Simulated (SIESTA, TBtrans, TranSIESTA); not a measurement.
# Green-function transport: point contact of two Ag(111) tips, apexes (Ag and Ag) 2.93 Å apart as built, 3 x 3 cell (relaxed at zero bias, lead layers held)

The experiment to be met: in break junctions of the monovalent metals, Ag among them, the last plateau before tunnelling lies close to 1 G0 and is taken as a one-atom contact (Quantum properties of atomic-sized conductors (review, 2002), arXiv cond-mat/0208239). A study of how the conductance of point contact of two Ag(111) tips, apexes (Ag and Ag) 2.93 Å apart as built, 3 x 3 cell (relaxed at zero bias, lead layers held) changes with the level of theory. The current runs along the third cell vector; the first and last atoms are layers of the leads.

Main program and level: SIESTA 5.4.2, TBtrans 5.4.2 and TranSIESTA 5.4.2; PBE, numerical atomic orbitals (SZP), PseudoDojo norm-conserving files converted to PSML; other levels are named step by step, in the first sound run; inputs show where later runs differ.

## (1) The structure

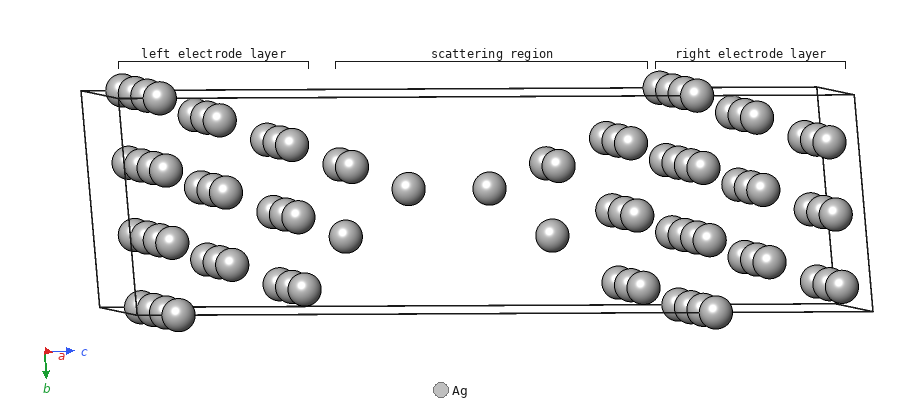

The cell as given, from the side, with the c axis across the page (silver light grey). Some periodic images of atoms are drawn too.

The cell holds 71 atoms: 71 Ag. Cell: a = 8.803 Å, b = 8.803 Å, c = 26.650 Å, α = 90.0°, β = 90.0°, γ = 60.0°. Regions: left electrode layer, 27 atoms (27 Ag); scattering region, 17 atoms (17 Ag); right electrode layer, 27 atoms (27 Ag). The structure's axis is c.

## (2) Relaxation with the leads held

The cell was put together by a script, and a conductance hangs on how the channel binds, so the channel relaxes first, in a cell of fixed length. The input lists the atoms that are held; the electrode layers are among them, since they must match the electrode run.

RELAX.fdf reads:

```
SystemLabel RELAX
NumberOfAtoms 71
NumberOfSpecies 1
%block ChemicalSpeciesLabel
  1 47 Ag
%endblock ChemicalSpeciesLabel
LatticeConstant 1.0 Ang
%block LatticeVectors
  8.803479 0.000000 0.000000
  4.401740 7.624037 0.000000
  0.000000 0.000000 26.650436
%endblock LatticeVectors
AtomicCoordinatesFormat Ang
%block AtomicCoordinatesAndAtomicSpecies
  0.000000 0.000000 1.198002 1
  1.467247 2.541346 1.198002 1
  2.934493 5.082691 1.198002 1
  2.934493 0.000000 1.198002 1
  4.401740 2.541346 1.198002 1
  5.868986 5.082691 1.198002 1
  5.868986 0.000000 1.198002 1
  7.336233 2.541346 1.198002 1
  8.803479 5.082691 1.198002 1
  1.467247 0.847115 3.594005 1
  2.934493 3.388461 3.594005 1
  4.401740 5.929806 3.594005 1
  4.401740 0.847115 3.594005 1
  5.868986 3.388461 3.594005 1
  7.336233 5.929806 3.594005 1
  7.336233 0.847115 3.594005 1
  8.803479 3.388461 3.594005 1
  10.270726 5.929806 3.594005 1
  2.934493 1.694230 5.990009 1
  4.401740 4.235576 5.990009 1
  5.868986 6.776922 5.990009 1
  5.868986 1.694230 5.990009 1
  7.336233 4.235576 5.990009 1
  8.803479 6.776922 5.990009 1
  8.803479 1.694230 5.990009 1
  10.270726 4.235576 5.990009 1
  11.737973 6.776922 5.990009 1
  4.401740 2.541346 8.386013 1
  7.336233 2.541346 8.386013 1
  5.868986 5.082691 8.386013 1
  5.868986 3.388461 10.662216 1
  5.868986 3.388461 13.592216 1
  4.401740 2.541346 15.868420 1
  7.336233 2.541346 15.868420 1
  5.868986 5.082691 15.868420 1
  2.934493 1.694230 18.264423 1
  4.401740 4.235576 18.264423 1
  5.868986 6.776922 18.264423 1
  5.868986 1.694230 18.264423 1
  7.336233 4.235576 18.264423 1
  8.803479 6.776922 18.264423 1
  8.803479 1.694230 18.264423 1
  10.270726 4.235576 18.264423 1
  11.737973 6.776922 18.264423 1
  0.000000 0.000000 20.660427 1
  1.467247 2.541346 20.660427 1
  2.934493 5.082691 20.660427 1
  2.934493 0.000000 20.660427 1
  4.401740 2.541346 20.660427 1
  5.868986 5.082691 20.660427 1
  5.868986 0.000000 20.660427 1
  7.336233 2.541346 20.660427 1
  8.803479 5.082691 20.660427 1
  1.467247 0.847115 23.056430 1
  2.934493 3.388461 23.056430 1
  4.401740 5.929806 23.056430 1
  4.401740 0.847115 23.056430 1
  5.868986 3.388461 23.056430 1
  7.336233 5.929806 23.056430 1
  7.336233 0.847115 23.056430 1
  8.803479 3.388461 23.056430 1
  10.270726 5.929806 23.056430 1
  2.934493 1.694230 25.452434 1
  4.401740 4.235576 25.452434 1
  5.868986 6.776922 25.452434 1
  5.868986 1.694230 25.452434 1
  7.336233 4.235576 25.452434 1
  8.803479 6.776922 25.452434 1
  8.803479 1.694230 25.452434 1
  10.270726 4.235576 25.452434 1
  11.737973 6.776922 25.452434 1
%endblock AtomicCoordinatesAndAtomicSpecies
XC.Functional GGA
XC.Authors PBE
PAO.BasisSize SZP
PAO.EnergyShift 0.01 Ry
PAO.SplitNorm 0.15
Mesh.Cutoff 300 Ry
ElectronicTemperature 800 K
Spin non-polarized
MaxSCFIterations 70
SCF.MustConverge true
SCF.DM.Tolerance 0.0002
SCF.H.Tolerance 0.002 eV
SCF.Mixer.Method Pulay
SCF.Mixer.Weight 0.05
SCF.Mixer.History 10
WriteMullikenPop 1
%block kgrid.MonkhorstPack
  4 0 0 0.0
  0 4 0 0.0
  0 0 2 0.0
%endblock kgrid.MonkhorstPack
MD.TypeOfRun Broyden
MD.Steps 30
MD.MaxForceTol 0.05 eV/Ang
MD.MaxDispl 0.15 Ang
Geometry.Must.Converge false
WriteForces true
WriteMDXmol true
%block Geometry.Constraints
  atom [1 -- 27]
  atom [36 -- 71]
%endblock Geometry.Constraints
```

Launch:

```bash
> OMP_NUM_THREADS=1 mpirun -n 8 siesta RELAX.fdf > relax.out
```

What it wrote:

```text
[set-up: chosen lines alone; mixer, timer, moment and ruler lines and repeats of a warning are left out throughout]
                           *  WELCOME TO SIESTA  *
reinit: Reading from file RELAX.fdf
reinit: System Label: RELAX
Semicore shell(s) with  8 electrons included in the valence for Ag
%block PAO.Basis                 # Define Basis set
# WARNING: This information might be incomplete!
Ag                    5                    # Species label, number of l-shells
 n=4   0   1                         # n, l, Nzeta
   2.481
   1.000
 n=5   0   1                         # n, l, Nzeta
   6.899
   1.000
 n=4   1   1                         # n, l, Nzeta
   2.799
   1.000
 n=5   1   1                         # n, l, Nzeta
   6.899
   1.000
 n=4   2   1                         # n, l, Nzeta
   4.369
   1.000
%endblock PAO.Basis
siesta: System type = bulk
initatomlists: Number of atoms, orbitals, and projectors:     71   923  1278
redata: Spin configuration                          = none
redata: Mesh Cutoff                                 =   300.0000 Ry
redata: Max. number of SCF Iter                     =       70
Total number of electrons:  1349.000000
siesta: k-grid: Number of k-points = 23
  [ 1 -- 27 ]
  [ 36 -- 71 ]
                        Begin Broyden opt. move =      0
Attempting to read DM from file... Failed...
InitMesh: MESH = 80 x 80 x 288 = 1843200
InitMesh: Mesh cutoff (required, used) =   300.000   304.307 Ry
[...]
iscf     Eharris(eV)        E_KS(eV)     FreeEng(eV)     dDmax    Ef(eV) dHmax(eV)
   scf:    1  -298600.916244  -299128.635994  -299129.034174  0.672276 -0.528938 36.930502
   scf:    2  -298715.919046  -299145.121320  -299145.507351  0.171870 -1.118348 39.978528
   scf:    3  -299289.218969  -299287.135235  -299287.576371  0.141990 -1.088086 10.670080
   scf:    4  -299380.669755  -299338.737532  -299339.117599  0.074889 -1.690208 10.197554
   scf:    5  -299364.087409  -299352.649209  -299353.006509  0.024878 -1.861355  7.228855
   scf:    6  -299391.432586  -299380.824202  -299381.129010  0.118785 -2.613440  3.922595
   scf:    7  -299382.535316  -299381.831443  -299382.138316  0.006010 -2.572903  1.996495
   scf:    8  -299380.868290  -299382.126413  -299382.435432  0.015572 -2.542425  2.136637
   scf:    9  -299382.298850  -299382.593190  -299382.898063  0.009623 -2.547855  0.630833
   scf:   10  -299382.606144  -299382.599755  -299382.904694  0.000270 -2.547258  0.589135
   scf:   11  -299382.576355  -299382.598958  -299382.905021  0.007923 -2.556455  0.861947
   scf:   12  -299382.593737  -299382.658906  -299382.967145  0.003754 -2.538346  0.338036
[... 98 or more further cycles, with the geometry moves between them ...]
   scf:    6  -299383.293677  -299383.293682  -299383.599049  0.000068 -2.557920  0.002372
   scf:    7  -299383.293683  -299383.293683  -299383.599050  0.000034 -2.557907  0.001696
SCF Convergence by DM+H criterion
max |DM_out - DM_in|         :     0.0000341447
max |H_out - H_in|      (eV) :     0.0016962732
SCF cycle converged after 7 iterations
[...]
siesta: E_KS(eV) =          -299383.2937
[...]
Max    0.114774    constrained
[...]
[... cut ...]
[...]
outcoor: Relaxed atomic coordinates (Ang):
[...]
siesta: Final energy (eV):
siesta:  Band Struct. =  -43442.360455
siesta:       Kinetic =  102064.202018
siesta:       Hartree =  488343.126936
siesta:         Edftu =       0.000000
siesta:       Eso     =       0.000000
siesta:    Ext. field =       0.000000
siesta:         Exch. =  -42243.025451
siesta:         Corr. =   -2436.552570
siesta:     Bulk bias =       0.000000
siesta:   Exch.-corr. =  -44679.578021
siesta:  Ion-electron =-1084819.342060
siesta:       Ion-ion =  239708.293629
siesta:       Ekinion =       0.000000
siesta: D3 dispersion =       0.000000
siesta:         Total = -299383.297499
siesta:         Fermi =      -2.558292
[...]
WARNING: BASIS_ENTHALPY and BASIS_HARRIS_ENTHALPY files are deprecated. They will be removed in future releases.
[...]
Job completed
Job completed
```

Wall time 1.6 h (8 MPI ranks of Arm Neoverse N1, shared host); peak memory 2 GiB.

The steps of the relaxation:

| step | energy less that of the first step (eV) |
| --- | --- |
| 1 | 0.0000 |
| 3 | -0.3980 |
| 4 | 1.6877 |
| 6 | 0.0230 |
| 7 | -0.0172 |
| 9 | -0.2200 |
| 10 | -0.4932 |
| 12 | -0.6041 |
| 13 | -0.6257 |
| 15 | -0.6227 |

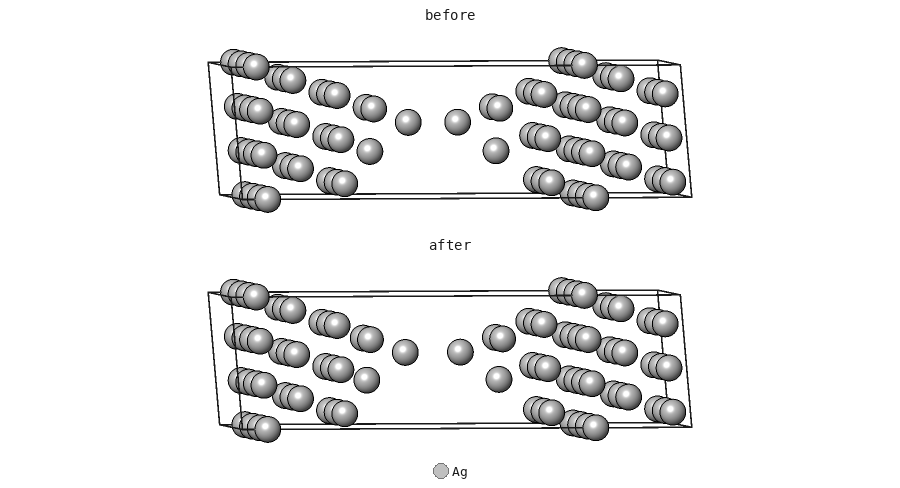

Before and after, at one scale.

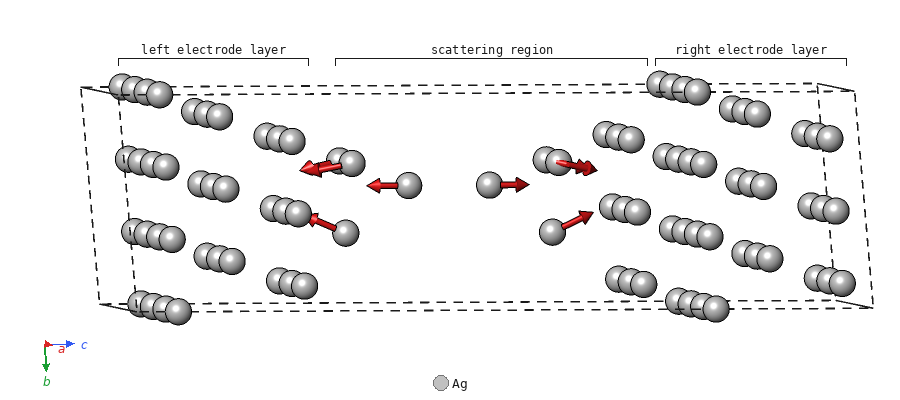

Displacements in the relaxation, exaggerated; the longest in the cell stands for 0.20 Å. Some periodic images of atoms are drawn too.

The atoms that moved most (Å):

| atom | dx | dy | dz | length |
| --- | --- | --- | --- | --- |
| Ag28 | 0.067 | 0.039 | -0.182 | 0.198 |
| Ag30 | 0.001 | -0.078 | -0.181 | 0.198 |
| Ag29 | -0.067 | 0.039 | -0.181 | 0.198 |
| Ag34 | -0.074 | 0.038 | 0.177 | 0.195 |
| Ag35 | -0.004 | -0.083 | 0.177 | 0.195 |
| Ag33 | 0.066 | 0.038 | 0.177 | 0.193 |
| Ag31 | 0.000 | 0.000 | -0.176 | 0.176 |
| Ag32 | -0.002 | -0.001 | 0.163 | 0.163 |

This step gave:

```yaml
free_energy: -299383.6026 eV
fermi_energy: -2.558 eV
orbitals: 923
largest_force_component_on_a_free_atom: 0.03885 eV/Å
geometry_steps: 16
```

The path lists 10 of the run's 16 geometries, picked evenly, with step numbers rebuilt afterwards that can be off by one. From the first geometry to the last the energy changes by -0.626 eV.

## (3) Bulk run of the lead

This step: PBE, numerical atomic orbitals (SZP), PseudoDojo norm-conserving files converted to PSML; periodic bulk run (SIESTA 5.4.2).

System of this step: principal layer of the lead. The cell holds 27 atoms: 27 Ag. Its edges and angles: a = 8.803 Å, b = 8.803 Å, c = 7.188 Å, α = 90.0°, β = 90.0°, γ = 60.0°. The structure's axis is c.

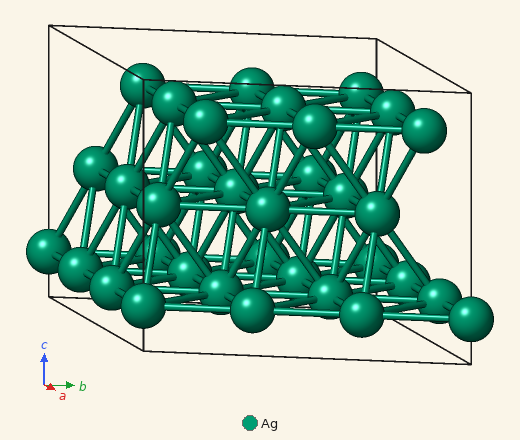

The cell of this step (silver teal). Some periodic images of atoms are drawn too.

The half-infinite leads enter through self-energies, which come from the Hamiltonian of one bulk principal layer. This run also gives the lead's Fermi level, to which the junction is matched.

ELEC.fdf reads:

```
SystemLabel ELEC
NumberOfAtoms 27
NumberOfSpecies 1
%block ChemicalSpeciesLabel
  1 47 Ag
%endblock ChemicalSpeciesLabel
LatticeConstant 1.0 Ang
%block LatticeVectors
  8.803479 0.000000 0.000000
  4.401740 7.624037 0.000000
  0.000000 0.000000 7.188011
%endblock LatticeVectors
AtomicCoordinatesFormat Ang
%block AtomicCoordinatesAndAtomicSpecies
  0.000000 0.000000 1.198002 1
  1.467247 2.541346 1.198002 1
  2.934493 5.082691 1.198002 1
  2.934493 0.000000 1.198002 1
  4.401740 2.541346 1.198002 1
  5.868986 5.082691 1.198002 1
  5.868986 0.000000 1.198002 1
  7.336233 2.541346 1.198002 1
  8.803479 5.082691 1.198002 1
  1.467247 0.847115 3.594005 1
  2.934493 3.388461 3.594005 1
  4.401740 5.929806 3.594005 1
  4.401740 0.847115 3.594005 1
  5.868986 3.388461 3.594005 1
  7.336233 5.929806 3.594005 1
  7.336233 0.847115 3.594005 1
  8.803479 3.388461 3.594005 1
  10.270726 5.929806 3.594005 1
  2.934493 1.694230 5.990009 1
  4.401740 4.235576 5.990009 1
  5.868986 6.776922 5.990009 1
  5.868986 1.694230 5.990009 1
  7.336233 4.235576 5.990009 1
  8.803479 6.776922 5.990009 1
  8.803479 1.694230 5.990009 1
  10.270726 4.235576 5.990009 1
  11.737973 6.776922 5.990009 1
%endblock AtomicCoordinatesAndAtomicSpecies
XC.Functional GGA
XC.Authors PBE
PAO.BasisSize SZP
PAO.EnergyShift 0.01 Ry
PAO.SplitNorm 0.15
Mesh.Cutoff 300 Ry
ElectronicTemperature 300 K
Spin non-polarized
MaxSCFIterations 200
SCF.MustConverge true
SCF.DM.Tolerance 0.0001
SCF.H.Tolerance 0.001 eV
SCF.Mixer.Method Pulay
SCF.Mixer.Weight 0.05
SCF.Mixer.History 10
WriteMullikenPop 1
%block kgrid.MonkhorstPack
  4 0 0 0.0
  0 4 0 0.0
  0 0 14 0.0
%endblock kgrid.MonkhorstPack
Diag.ParallelOverK true
TS.HS.Save true
TS.DE.Save true
```

Launch:

```bash
> OMP_NUM_THREADS=1 mpirun -n 8 siesta ELEC.fdf > periodic.lead.out
```

What it wrote:

```text
[set-up: chosen lines alone; mixer, timer, moment and ruler lines and repeats of a warning are left out throughout]
                           *  WELCOME TO SIESTA  *
reinit: Reading from file ELEC.fdf
reinit: System Label: ELEC
Semicore shell(s) with  8 electrons included in the valence for Ag
%block PAO.Basis                 # Define Basis set
# WARNING: This information might be incomplete!
Ag                    5                    # Species label, number of l-shells
 n=4   0   1                         # n, l, Nzeta
   2.481
   1.000
 n=5   0   1                         # n, l, Nzeta
   6.899
   1.000
 n=4   1   1                         # n, l, Nzeta
   2.799
   1.000
 n=5   1   1                         # n, l, Nzeta
   6.899
   1.000
 n=4   2   1                         # n, l, Nzeta
   4.369
   1.000
%endblock PAO.Basis
siesta: System type = bulk
initatomlists: Number of atoms, orbitals, and projectors:     27   351   486
redata: Spin configuration                          = none
redata: Mesh Cutoff                                 =   300.0000 Ry
redata: Max. number of SCF Iter                     =      200
Total number of electrons:   513.000000
siesta: k-grid: Number of k-points = 124
Attempting to read DM from file... Failed...
InitMesh: MESH = 80 x 80 x 80 = 512000
InitMesh: Mesh cutoff (required, used) =   300.000   304.307 Ry
[...]
iscf     Eharris(eV)        E_KS(eV)     FreeEng(eV)     dDmax    Ef(eV) dHmax(eV)
   scf:    1  -113692.643937  -113805.888425  -113805.920077  0.666515 -0.287893  9.999931
   scf:    2  -113825.047537  -113815.593924  -113815.622586  0.026678 -0.516867  9.024417
   scf:    3  -113879.259070  -113855.737618  -113855.757390  0.182189 -2.064332  0.510703
   scf:    4  -113854.921436  -113855.478559  -113855.498283  0.019765 -2.242193  0.789373
   scf:    5  -113856.031736  -113855.792669  -113855.811730  0.009812 -2.232257  0.246061
   scf:    6  -113855.807377  -113855.810111  -113855.829642  0.005162 -2.178408  0.101061
   scf:    7  -113855.813502  -113855.811843  -113855.831328  0.000315 -2.180951  0.081205
   scf:    8  -113855.812473  -113855.812159  -113855.831635  0.000065 -2.181287  0.077426
   scf:    9  -113855.817288  -113855.815203  -113855.834526  0.001136 -2.189442  0.008638
mix: Pulay -- inversion failed, > SVD [rank/size] 3 / 8
   scf:   10  -113855.815246  -113855.815225  -113855.834544  0.000040 -2.189853  0.006016
   scf:   11  -113855.815249  -113855.815237  -113855.834553  0.000028 -2.190015  0.004384
   scf:   12  -113855.815253  -113855.815245  -113855.834558  0.000022 -2.190132  0.003095
   scf:   13  -113855.815266  -113855.815256  -113855.834562  0.000052 -2.190445  0.000044
SCF Convergence by DM+H criterion
max |DM_out - DM_in|         :     0.0000518810
max |H_out - H_in|      (eV) :     0.0000435714
SCF cycle converged after 13 iterations
[...]
siesta: E_KS(eV) =          -113855.8153
[...]
Max    0.003285    constrained
[...]
siesta: Final energy (eV):
siesta:  Band Struct. =  -16385.983070
siesta:       Kinetic =   38757.754103
siesta:       Hartree =   26692.968816
siesta:         Edftu =       0.000000
siesta:       Eso     =       0.000000
siesta:    Ext. field =       0.000000
siesta:         Exch. =  -16056.502418
siesta:         Corr. =    -929.559359
siesta:     Bulk bias =       0.000000
siesta:   Exch.-corr. =  -16986.061776
siesta:  Ion-electron =  -94321.973259
siesta:       Ion-ion =  -67998.503140
siesta:       Ekinion =       0.000000
siesta: D3 dispersion =       0.000000
siesta:         Total = -113855.815256
siesta:         Fermi =      -2.190445
[...]
WARNING: BASIS_ENTHALPY and BASIS_HARRIS_ENTHALPY files are deprecated. They will be removed in future releases.
[...]
Mulliken Atomic Populations:
Atom #   charge [q] valence [e]  Species
     1     0.000025   18.999975  Ag
     2    -0.000006   19.000006  Ag
     3    -0.000006   19.000006  Ag
     4    -0.000006   19.000006  Ag
     5     0.000007   18.999993  Ag
     6    -0.000006   19.000006  Ag
     7    -0.000006   19.000006  Ag
     8    -0.000006   19.000006  Ag
     9     0.000002   18.999998  Ag
    10    -0.000003   19.000003  Ag
    11    -0.000000   19.000000  Ag
    12    -0.000004   19.000004  Ag
    13    -0.000000   19.000000  Ag
    14    -0.000000   19.000000  Ag
    15     0.000005   18.999995  Ag
    16    -0.000003   19.000003  Ag
    17     0.000005   18.999995  Ag
    18     0.000005   18.999995  Ag
    19     0.000002   18.999998  Ag
    20     0.000002   18.999998  Ag
    21    -0.000001   19.000001  Ag
    22     0.000002   18.999998  Ag
    23    -0.000003   19.000003  Ag
    24    -0.000003   19.000003  Ag
    25    -0.000001   19.000001  Ag
    26    -0.000003   19.000003  Ag
    27    -0.000001   19.000001  Ag
--------------------
 Total     0.000000
[...]
Job completed
Job completed
```

Wall time 87 s (8 MPI ranks); peak memory 1.6 GiB.

Numbers from this step:

```yaml
free_energy: -113855.8346 eV
fermi_energy: -2.190 eV
orbitals: 351
largest_coupling_past_the_next_principal_layer: 0 eV
```

SIESTA lists orbital radii in bohr. The longest on the lead's atoms, 6.90 bohr, is 3.65 Å, so two such orbitals overlap up to 7.30 Å; the nearest atoms of layers two apart are 9.73 Å apart. The projectors of the pseudopotentials let the Hamiltonian reach a little farther than the overlap.

The open system couples each principal layer to its neighbours alone. The stored Hamiltonian has no element past the next layer.

(Part 1 of 3 ends here.)

[Logs are printed without paths, hosts, clocks, repeated set-up lines and the standing remarks that a program may print on its own settings, such as how far it seeks lower states.]

[Hosts, paths, dates, database ids (printed as entryN), source tags and the programs' standing remarks are cut or masked in the printed files.]

[The hand estimate by Mott's formula is printed only where it lies within 25 % of the full integral.]
